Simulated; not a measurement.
# Single-point calculation, with input and output: Cu3Sn

Cu3Sn (Pmmn, 8 atoms in the cell), computed with DFT PBEsol, scalar-relativistic, plane waves, PAW, no spin polarisation.

The structure derives from an entry of the Crystallography Open Database. Figures and captions count atoms from 1; the log counts them from 0 in places.

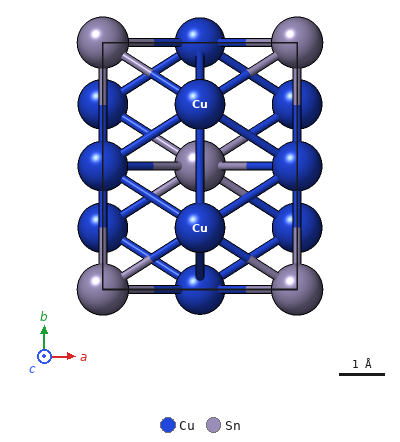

*The input geometry (ball-and-stick view of the cell of the calculation, along the c axis). An atom can appear more than once, as a periodic image.*

Near neighbours in the periodic cell (some may lie outside the picture): Cu has 8 Cu at 2.68 to 2.75 Å and 4 Sn at 2.68 to 2.75 Å; Sn has 12 Cu at 2.68 to 2.75 Å.

Input file:
```yaml
crystal:
  lattice:
    - [4.32, 0.0, 0.0]
    - [0.0, 5.49, 0.0]
    - [0.0, 0.0, 4.74]
  atoms:
    - { symbol: Cu, position: [0.5, 0.0, 0.333] }
    - { symbol: Cu, position: [0.0, 0.5, 0.667] }
    - { symbol: Cu, position: [0.0, 0.25, 0.167] }
    - { symbol: Cu, position: [0.0, 0.75, 0.167] }
    - { symbol: Cu, position: [0.5, 0.75, 0.833] }
    - { symbol: Cu, position: [0.5, 0.25, 0.833] }
    - { symbol: Sn, position: [0.0, 0.0, 0.667] }
    - { symbol: Sn, position: [0.5, 0.5, 0.333] }
basis:
  ecutwfc: 420
kpoints:
  mp_grid: { grid: [4, 4, 4] }
hamiltonian:
  xc: pbesol
scf:
  occupations: { method: gaussian, width: 0.1 }
output:
  forces: true
  stress: true
  eigenvalues: true
```

Hardware: 2 threads of Intel Xeon (Granite Rapids), 32 GiB of memory available, shared host.

Run as:
```bash
dft run input.yaml --threads 2 --pin off --max-ram 5120MiB --backend cpu --events-out ev --progress --plain --runs-dir out
```

Output:
```
Engine: dft, x86_64-unknown-linux-gnu
Pseudopotentials: kind: paw
Pseudopotential: Cu, paw, valence charge 19, recommended cutoff 420 eV (normal), Cu.paw
Pseudopotential: Sn, paw, valence charge 14, recommended cutoff 420 eV (normal), Sn.paw
Functional definition: PBEsol
  exchange = pbesol_x
  correlation = pbesol_c
Crystal: 8 atoms, lattice volume = 112.418 Å³
Basis set: ecut = 420 eV, 2199 PW (Γ), exchange–correlation on 60×80×64 points (8 copies of the dense FFT grid, shifted against one another)
Bands: 86, of which v1, the nominal top of the filled ones, is band 71 counted from 1 (70 counted from 0)
Symmetry: 8 space group operations
Space group: Pmmn (ITA 59), of the structure as read, at distance tolerance 4.8e-5 Å
k-points: 27 of 64
Non-local potential: Cu, projectors of the file, l = 0: 3, l = 1: 2, l = 2: 3, l = 3: 1
Non-local potential: Sn, projectors of the file, l = 0: 2, l = 1: 2, l = 2: 2, l = 3: 2
PAW form: soft (Blöchl's): semilocal exchange-correlation on the pseudo side does not see the compensation charge
PAW frozen core: Cu, regenerated for the run's functional, and the local potential with it (the file was generated under x = pbe(κ = 0.804, μ = 0.2195149727645171), c = pbe(β = 0.06672455060314922))
PAW frozen core: Sn, regenerated for the run's functional, and the local potential with it (the file was generated under x = pbe(κ = 0.804, μ = 0.2195149727645171), c = pbe(β = 0.06672455060314922))
PAW one-centre angular grid: Cu, 590 points (default); XC on 64 Gauss nodes
PAW one-centre angular grid: Sn, 590 points (default); XC on 64 Gauss nodes
Initial density: superposition of atomic densities (neutral atoms: chi_scale 0, normalization atom), corrected by the library's trained network
Initial wavefunctions: pseudopotential atomic-orbital guess
Functional: x = pbesol(κ = 0.804, μ = 0.12345679012345678), c = pbesol(β = 0.046)
SCF iter   1: F=—  HF=-51432.232866 eV  |F-HF|=—  |Δ(HF+E_count)|=         —  Δρ=1.68e-2  dr2=1.75e-1  ethr=1.77e-3  ⟨swp⟩=5.3  Hψ=8266  notcnv=0  defer=68
preconditioner: auto → Resta (q_TF=auto, 2.837 Å⁻¹)  ε∞=7.7  [insulator: Δε(μ)=0.205 eV  Ē_g=13.080 eV  σ=0.100 eV  W_gap=0.85  n_scr=38 (ndim 8)  ℏωp=34.0 eV  f_vac=0.000  D(μ)=0.72/eV (n_scr^D=0)  ε∞_Penn≈7.7]
SCF iter   2: F=—  HF=-51432.196932 eV  |F-HF|=—  |Δ(HF+E_count)|=   3.59e-2  Δρ=1.98e-3  dr2=2.96e-3  ethr=1.23e-4  ⟨swp⟩=2.0  Hψ=3720  notcnv=0  defer=209
SCF iter   3: F=—  HF=-51432.194978 eV  |F-HF|=—  |Δ(HF+E_count)|=   1.95e-3  Δρ=1.89e-3  dr2=2.96e-3  ethr=2.09e-6  ⟨swp⟩=2.0  Hψ=3638  notcnv=0  defer=104
automatic band count: iteration 3 solves 82 bands in place of 86: the levels show a gap, and the empty bands left out lie too high to hold charge; the band table lists the bands solved (type scf.n_extra_bands for more)
SCF iter   4: F=—  HF=-51432.194021 eV  |F-HF|=—  |Δ(HF+E_count)|=   9.57e-4  Δρ=1.83e-4  dr2=3.75e-5  ethr=2.08e-6  ⟨swp⟩=2.2  Hψ=2956  notcnv=0  defer=104
SCF iter   5: F=—  HF=-51432.194081 eV  |F-HF|=—  |Δ(HF+E_count)|=   5.98e-5  Δρ=8.09e-5  dr2=6.38e-6  ethr=2.64e-8  ⟨swp⟩=2.2  Hψ=3443  notcnv=0  defer=104
SCF iter   6: F=—  HF=-51432.194080 eV  |F-HF|=—  |Δ(HF+E_count)|=   1.35e-6  Δρ=5.09e-5  dr2=2.00e-6  ethr=4.49e-9  ⟨swp⟩=2.1  Hψ=3405  notcnv=0  defer=104
SCF iter   7: F=—  HF=-51432.194080 eV  |F-HF|=—  |Δ(HF+E_count)|=   2.98e-7  Δρ=1.77e-5  dr2=2.02e-7  ethr=1.41e-9  ⟨swp⟩=2.0  Hψ=3484  notcnv=0  defer=104
SCF iter   8: F=-51432.194080 eV  HF=-51432.194080 eV  |F-HF|=4.48e-9  |Δ(HF+E_count)|=   2.37e-8  Δρ=2.80e-6  dr2=8.72e-9  ethr=7.04e-11  ⟨swp⟩=8.3  Hψ=9309  notcnv=0
SCF 1 converged in 8 iterations: F = -51432.194080 eV  dr2 = 8.72e-9
  greatest PAW one-centre occupation: 1.000 electrons in one spin orbital (limit 2), on the Cu atom at site 1 (counted from 0), in its partial waves of l = 0
SCF converged after 8 iterations
Free energy (F): -51432.194080 eV
Harris-Foulkes:  -51432.194080 eV  (|F-HF|=4.48e-9)
Internal energy: -51432.190257 eV  (E = F + TS)
E sigma→0 (E₀):  -51432.192168 eV
Entropy (-TS):   -0.003823 eV (-0.478 meV/atom)
Fermi energy:    16.158350 eV
--- Per-component energies (eV) ---
  E_band       = -2269.997978
  E_kinetic    = 2180.949359
  E_local      = -27261.355385  (includes V_loc(G=0)·N_el)
  E_nonlocal   = 2307.014044
  E_hartree    = 12417.593865
  E_xc         = -1291.502751
  E_vxc        = -885.432071  (∫ρ·V_xc dr)
  E_paw        = -17910.966733  (= ΣΔE_a)
  E_vpaw       = -3446.368581  (= ΣTr[D̂ρ^β])
  E_aug_tail   = 0.001604  (compensation charges beyond the density's cutoff)
  E_ewald      = -21875.731153
  E_core_change = 1.806893  (= ΣΔE_core)
  E_smearing   = -0.003823  (= −TS)
  E_closure    = -0.000000  (closes the sum)
  Σ components = -51432.194080   (vs F -51432.194080, Δ=0.00e0)
--- Forces (eV/Å), atoms counted from 1 ---
  atom   1  Cu     0.00000000     0.00000000    -0.52391052
  atom   2  Cu     0.00000000     0.00000000     0.52391052
  atom   3  Cu     0.00000000    -0.08766156    -0.31119895
  atom   4  Cu     0.00000000     0.08766156    -0.31119895
  atom   5  Cu     0.00000000    -0.08766156     0.31119895
  atom   6  Cu     0.00000000     0.08766156     0.31119895
  atom   7  Sn     0.00000000     0.00000000     0.21366619
  atom   8  Sn     0.00000000     0.00000000    -0.21366619
  max |Σ_I F_I| component: 1.39e-17 eV/Å
--- Stress (GPa, compression-positive) ---
       -3.534621       0.000000       0.000000
        0.000000      -0.922800       0.000000
        0.000000       0.000000      -3.110307
  P = ⅓ Tr σ = -2.5226 GPa (-25.226 kbar)
--- Band table (eV; the first three rows and the last of 27) ---
  k-point 0: bands = ["-96.4012", "-96.3981", "-96.3975", "-96.3959", "-96.3957", "-96.3945", "-53.9754", "-53.9649", "-53.9590", "-53.9576", "-53.9502", "-53.9491", "-53.9447", "-53.9410", "-53.9373", "-53.9363", "-53.9348", "-53.9332", "-53.9033", "-53.8964", "-53.8873", "-53.8809", "-53.8686", "-53.8679", "-5.2612", "-5.2535", "-5.2340", "-5.2339", "-5.2311", "-5.2260", "-5.2199", "-5.2126", "-5.2098", "-5.2033", "4.7272", "8.1279", "9.9878", "11.2189", "11.4856", "11.7193", "11.8041", "11.8614", "11.9262", "12.0357", "12.2036", "12.3565", "12.4776", "12.5000", "12.6904", "12.7131", "12.7839", "12.9514", "13.0108", "13.1184", "13.1700", "13.3598", "13.3600", "13.3941", "13.4568", "13.5588", "13.5811", "13.6279", "13.6709", "13.7073", "13.7430", "13.9461", "13.9751", "14.2841", "14.5374", "15.2746", "17.0378", "18.0541", "18.1861", "18.6889", "19.1338", "19.4810", "19.9705", "20.5771", "20.8467", "21.3668", "21.4862", "23.5859"]
  k-point 1: bands = ["-96.4008", "-96.3980", "-96.3979", "-96.3957", "-96.3957", "-96.3947", "-53.9748", "-53.9648", "-53.9598", "-53.9563", "-53.9502", "-53.9499", "-53.9449", "-53.9447", "-53.9380", "-53.9345", "-53.9324", "-53.9317", "-53.9035", "-53.8976", "-53.8872", "-53.8812", "-53.8686", "-53.8678", "-5.2591", "-5.2532", "-5.2349", "-5.2337", "-5.2266", "-5.2256", "-5.2188", "-5.2144", "-5.2141", "-5.2037", "5.1118", "7.8020", "10.1154", "10.3619", "11.4407", "11.5260", "11.9171", "11.9450", "12.1609", "12.2198", "12.2882", "12.2982", "12.3235", "12.4741", "12.5306", "12.7583", "12.7605", "12.9565", "12.9725", "12.9926", "13.0256", "13.3028", "13.3289", "13.3773", "13.4262", "13.4912", "13.5307", "13.5332", "13.7451", "13.8102", "13.9080", "13.9421", "13.9871", "14.5063", "14.7379", "16.0095", "16.3765", "17.1949", "17.7412", "18.4759", "19.3541", "20.2144", "20.3885", "20.5012", "20.9105", "22.1493", "22.5995", "23.9681"]
  k-point 2: bands = ["-96.4003", "-96.3985", "-96.3981", "-96.3958", "-96.3954", "-96.3949", "-53.9741", "-53.9648", "-53.9606", "-53.9549", "-53.9506", "-53.9498", "-53.9479", "-53.9448", "-53.9384", "-53.9330", "-53.9318", "-53.9299", "-53.9033", "-53.8993", "-53.8870", "-53.8816", "-53.8686", "-53.8677", "-5.2568", "-5.2529", "-5.2356", "-5.2327", "-5.2249", "-5.2214", "-5.2197", "-5.2187", "-5.2158", "-5.2041", "5.8379", "6.9181", "9.8240", "11.2003", "11.2798", "11.3302", "11.4142", "11.9926", "12.1084", "12.1480", "12.2794", "12.2970", "12.4424", "12.4668", "12.6421", "12.7395", "12.7767", "12.7851", "12.9394", "12.9677", "13.0760", "13.2371", "13.2885", "13.3942", "13.3946", "13.4459", "13.4538", "13.5029", "13.7753", "13.8369", "13.9191", "14.0277", "14.3537", "14.5121", "14.8112", "15.4933", "16.4181", "16.5926", "17.2471", "18.2804", "20.0692", "20.5962", "21.1596", "21.4514", "22.0326", "22.5121", "22.7873", "23.3947"]
  k-point 26: bands = ["-96.3977", "-96.3977", "-96.3977", "-96.3977", "-96.3961", "-96.3961", "-53.9660", "-53.9660", "-53.9606", "-53.9606", "-53.9478", "-53.9478", "-53.9444", "-53.9444", "-53.9434", "-53.9434", "-53.9300", "-53.9300", "-53.8992", "-53.8992", "-53.8764", "-53.8764", "-53.8763", "-53.8763", "-5.2407", "-5.2407", "-5.2318", "-5.2318", "-5.2233", "-5.2233", "-5.2202", "-5.2202", "-5.2118", "-5.2118", "7.7092", "7.7092", "9.9297", "9.9297", "10.5099", "10.5099", "11.2382", "11.2382", "12.0976", "12.0976", "12.4063", "12.4063", "12.4875", "12.4875", "12.7212", "12.7212", "12.7957", "12.7957", "13.0108", "13.0108", "13.0760", "13.0760", "13.2746", "13.2746", "13.3047", "13.3047", "13.6405", "13.6405", "13.7617", "13.7617", "13.7862", "13.7862", "13.9281", "13.9281", "14.0555", "14.0555", "14.0976", "14.0976", "21.4774", "21.4774", "21.6600", "21.6600", "22.6494", "22.6494", "22.9853", "22.9853", "24.8900", "24.8900"]
```

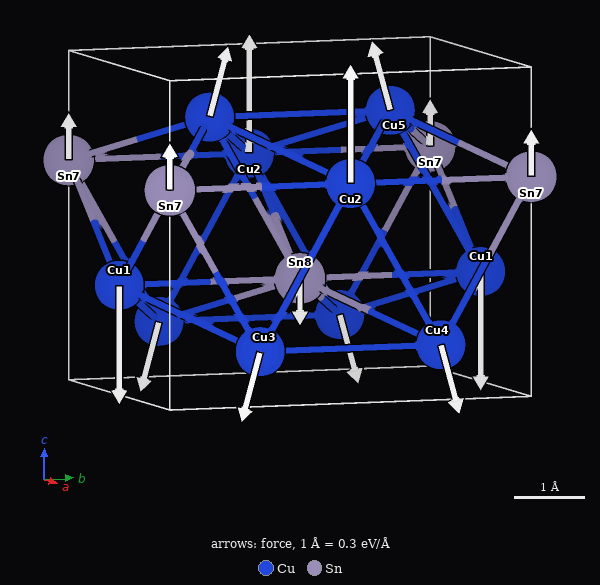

*Forces on the atoms as white arrows (ball-and-stick view of the cell of the calculation, seen slightly off an axis; atoms are numbered from 1 in the order of the input).*

The largest act on Cu1, Cu2 (0.52 eV/Å); Cu3, Cu4, Cu5, Cu6 (0.32 eV/Å); Sn7, Sn8 (0.21 eV/Å). The geometry is not a stationary point of this energy.

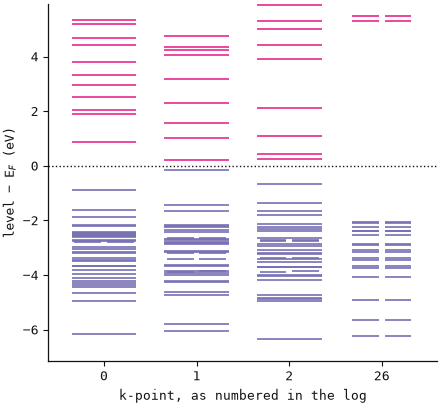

*Kohn–Sham levels near the Fermi level (dotted) at the few k-points that the log prints; levels within 0.02 eV of each other stand side by side.*

The system is metallic on the full mesh.

Summary:

- outcome: converged
- space group (tolerance 0.01 Å): Pmmn (59)
- electrons treated: 142
- free energy: −51432.1941 eV
- Fermi energy: 16.158 eV
- gap on the k-point mesh: none (metallic)
- pressure: −2.52 GPa
- largest force (length of the vector): 0.524 eV/Å
- wall time: 4.8 s (CPU time 9.2 s)
- peak memory: 0.6 GiB
